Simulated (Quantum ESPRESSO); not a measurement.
# Al₂Pt: electron bands

Al₂Pt in the cubic space group Fm3̄m, with a = 5.910 Å. These bands were computed with PBEsol and spin–orbit coupling in Quantum ESPRESSO (a plane-wave cutoff of 1143 eV and 12 × 12 × 12 k-points). Zero is the Fermi level.

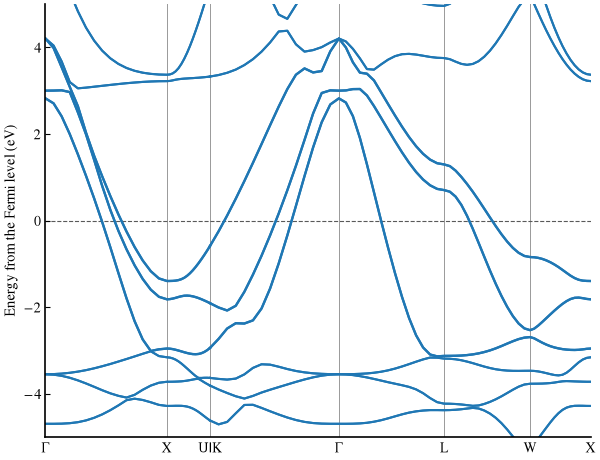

Three bands cross the Fermi level on these lines, each for both spins, so there is no gap. The lowest of them runs from −3.13 eV between L and Γ (about 7 % of the way from L) to 2.82 eV at Γ. Another, higher up, runs from −2.53 eV at W to 3.04 eV between Γ and L (about 20 % of the way from Γ).

Wall times in the study that this comes from, which may hold more runs than are used here (Quantum ESPRESSO's pw.x, PBEsol, spin-orbit, Al2Pt, 3 atoms, cutoff 1142.9 eV), all on 4 MPI ranks of Arm Neoverse V1, shared host:

| run | k-mesh | wall time |
| --- | --- | --- |
| SCF | 12×12×12 | 2.5 min |
| bands at fixed density | – | 3 min |

Each time is that of one step. Some steps read the files of earlier runs, which need not all be listed here.

[This study's Quantum ESPRESSO runs used version 7.5.]
